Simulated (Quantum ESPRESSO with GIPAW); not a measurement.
# Chemical-shift anisotropy of ¹⁹F in Rb₂KScF₆

Rb₂KScF₆ in the tetragonal space group I4/m. Shieldings were computed by the GIPAW method with PBEsol in Quantum ESPRESSO, after the atoms had been relaxed in the given cell. The plot shows what one of the F sites, F(2), would give in a powder that doesn't spin, from the shielding tensor alone; couplings to other nuclei are left out, and 4.9 ppm of broadening is added. No reference line is used, so all values count from the isotropic shift.

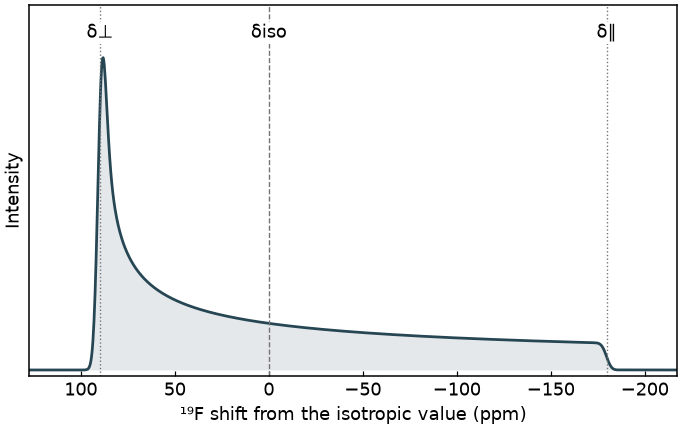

F(2) has one Sc, one K and four Rb at 2.01 to 3.19 Å. Two of the three principal shifts coincide, so the pattern has one high edge at δ⊥ = 89.8 ppm, where the field lies across the unique axis, and runs out at δ∥ = −179.6 ppm, where it lies along it. Far more crystallites have the axis across the field than along it, which is why the edge at δ⊥ is the high one. The span is 269.4 ppm and the skew 1.00. Fast spinning at the magic angle would gather all this into one line at zero, the mean of the three.

Measured cost of this study's runs, whether or not they are used above (PBEsol, KRb2ScF6, 10 atoms, k-mesh 3×3×3, cutoff 60 Ry), all on 4 MPI ranks of Arm Neoverse V2, shared host:

| program | run | wall time |
| --- | --- | --- |
| Quantum ESPRESSO's pw.x | SCF | 41 s |
| Quantum ESPRESSO's gipaw.x | NMR shieldings | 6.5 min |

Each time is that of one step. Some steps read the files of earlier runs, which need not all be listed here.

[This study's Quantum ESPRESSO runs used a patched development version (8.0dev).]
